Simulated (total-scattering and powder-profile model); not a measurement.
# Lines and peaks in the powder pattern of SrRu₄Sb₁₂

SrRu₄Sb₁₂ in the cubic space group Im3̄, with a = 9.355 Å (computed by DFT). The scan is simulated, not measured: kinematic lines for X-rays of 0.3542 Å, an instrument's peak width, crystallites of 100 nm and a microstrain of 0.1 %, a background and counting noise; each point is the mean of four steps.

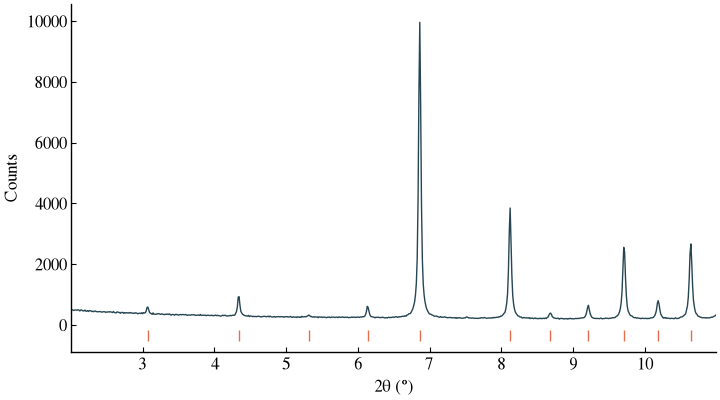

The ticks mark the lines that reach 0.4 % of the strongest; all eight that reach 3 % of the strongest form maxima of their own. The highest peak, at 6.86°, is (301) with d = 2.958 Å.
